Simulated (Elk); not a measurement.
# TiBr2: energy over the lowest, no spin polarisation against volume, fitted and tested on a withheld row

The database entry behind the starting cell has ideal inner coordinates that were not refined, so it need not match the best structure at ambient conditions.

System: TiBr2, 1 Ti and 2 Br in the cell, space group P-3m1. From the study “TiBr2: orders under volume”.

Method: PBE with U = 2.7 eV, J = 0.9 eV on Ti d; all-electron APW+lo (Elk 11.2.3 (patched build)). Settings shared by all rows: 6×6×6 k-mesh, RK_max 7, smearing width 0.0544228 eV. With a GGA and lmaxo under 10 this build's totals carry angular errors that reach some ten meV an atom in oxides, so smaller differences are in doubt.

Computed values, one withheld:

| volume (factor) | energy over the lowest, no spin polarisation (meV an atom) |
| --- | --- |
| 0.94 | 268.25 |
| 0.97 | 255.96 |
| 1 | 252.81 |
| 1.03 | 254.93 |
| 1.06 | ? |
| 1.1 | 288.25 |

Choose a law, fit it, and give the withheld energy over the lowest, no spin polarisation (volume = 1.06 factor).

**Law.** Energy against volume follows the Birch–Murnaghan form, which is a polynomial in the Eulerian strain: second order (which fixes B′ at 4), a parabola in t = (V/1.03)^(−2/3) − 1. In symbols, E = c0 + c1 t + c2 t², with energy over the lowest, no spin polarisation in meV an atom.

**Fit.** Least squares on 5 rows gives c0 = 255.756, c1 = -366.247 and c2 = 9038.07.

| volume (factor) | t | computed | fit | computed − fit |
| --- | --- | --- | --- | --- |
| 0.94 | 0.062852 | 268.25 | 268.441 | -0.191 |
| 0.97 | 0.040823 | 255.96 | 255.867 | 0.093 |
| 1 | 0.019901 | 252.81 | 252.047 | 0.763 |
| 1.03 | 0 | 254.93 | 255.756 | -0.826 |
| 1.1 | -0.042887 | 288.25 | 288.087 | 0.163 |

The slope vanishes at t = 0.02026, so the minimum lies at V = 1.03 × (1 + t)^(−3/2) = 0.9995. That is the minimum of this magnetic state alone.

Shape and fractional positions are held, so this modulus can lie above that of a cell free to relax.

**Prediction.** At volume = 1.06 factor, t = -0.018958, so the law predicts 265.948 meV an atom. The computed value is 265.37 meV an atom, 0.578 below the prediction. The row lies between fitted rows, so this is an interpolation. The miss is about equal to the rms residual of the fit, 0.517.

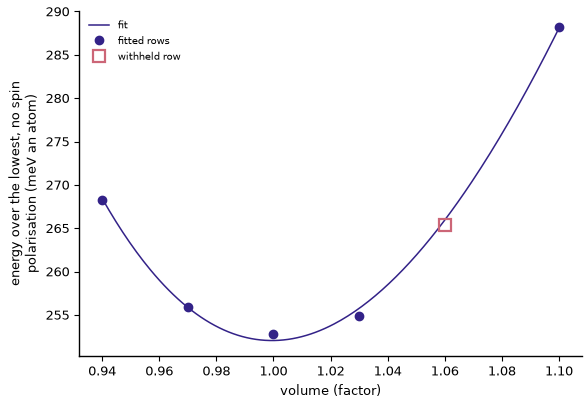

The rows, the fitted law and the withheld row.

Wall times in the study that this comes from, which may hold more runs than are used here (Elk, TiBr2, 3 atoms, k-mesh 6×6×6), all on 2 threads of Arm Neoverse V1, shared host:

| level | runs | wall time |
| --- | --- | --- |
| PBE+U, LAPW, spin-polarised | 6 | 4.6 to 5.9 min each |
| PBE+U, LAPW | 6 | 65 to 79 s each |

[Hosts, paths, dates, database ids (printed as entryN), source tags and the programs' standing remarks are cut or masked in the printed files.]

[Where a cell is said to come from a database of computed structures, the database is the Materials Project.]
